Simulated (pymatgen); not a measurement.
# The Debye–Waller factor in a powder pattern: CaIn₂As₂

CaIn₂As₂ (space group P6₃/mmc, No. 194); a = 4.148 Å and c = 17.726 Å. The lines were computed for X-rays of 0.4959 Å by kinematic theory, once with the atoms at rest and then with B factors that average 1.28 Å², 2.55 Å² and 5.11 Å². Each pattern is scaled to its strongest line; the right panel compares each line with its height for atoms at rest, relative to the line at the lowest angle.

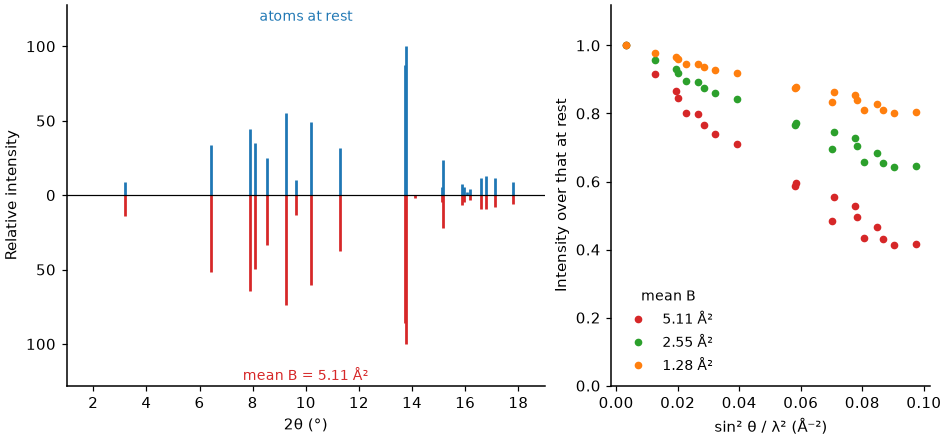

Thermal motion leaves every line where it is and weakens it by exp(−2B sin² θ/λ²), the more the higher the angle. (205) at 17.80°, the line at the highest angle that all runs share, keeps 42 % of its intensity when B averages 5.11 Å², measured against (002) at 3.21°. The formula with that mean B gives 38 %. The difference comes from the atoms' unlike B factors, which weigh differently in each line.

Run times and hardware (pymatgen, X-ray powder pattern, CaIn2As2): 4 runs, 1.6 s each, on 1 thread of Arm Neoverse V1, shared host.
